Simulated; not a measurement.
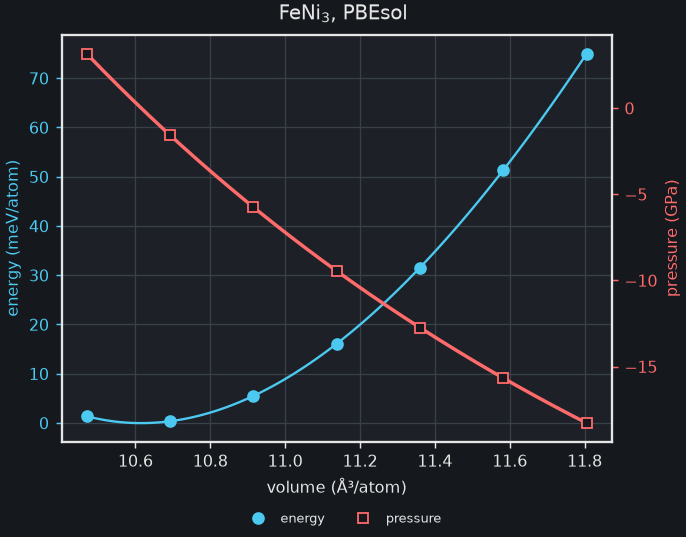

The plot gives the computed energy and pressure against volume for FeNi₃, space group Pm-3m (No. 221).

Cell as given: a = 3.545 Å, b = 3.545 Å, c = 3.545 Å, α = 90.00°, β = 90.00°, γ = 90.00°; 4 atoms.

Computed with an electronic-structure code: all-electron LAPW DFT, collinear spins; energies at scaled volumes of the given cell, shape and fractions fixed, counted from the fit's minimum, third-order Birch-Murnaghan fit. Level: PBEsol, collinear spin.

```json
{"setting": "k mesh", "value": "8×8×8"}
{"setting": "occupations", "value": "Fermi–Dirac"}
{"setting": "smearing width", "value": "0.05 eV"}
{"setting": "potentials", "value": "all electron LAPW, scalar relativistic"}
{"setting": "program settings", "value": "basis error eV/atom 0.001"}
```

### Give the fitted equation-of-state parameters.

A third-order Birch–Murnaghan fit gives V0 = 10.62 Å³/atom, B0 = 220 GPa and B′ = 4.6.

### Read off the course of the pressure.

It falls from 3.17 GPa at volume 10.47 Å³/atom to −18.28 GPa at 11.81 Å³/atom, and changes sign near 10.62 Å³/atom.

Run time: the PBEsol equation of state behind this (4 atoms in its input) needed 2.8 min on 4 threads of Arm Neoverse V1. The host was shared, so the time is rough. The program was a development build.
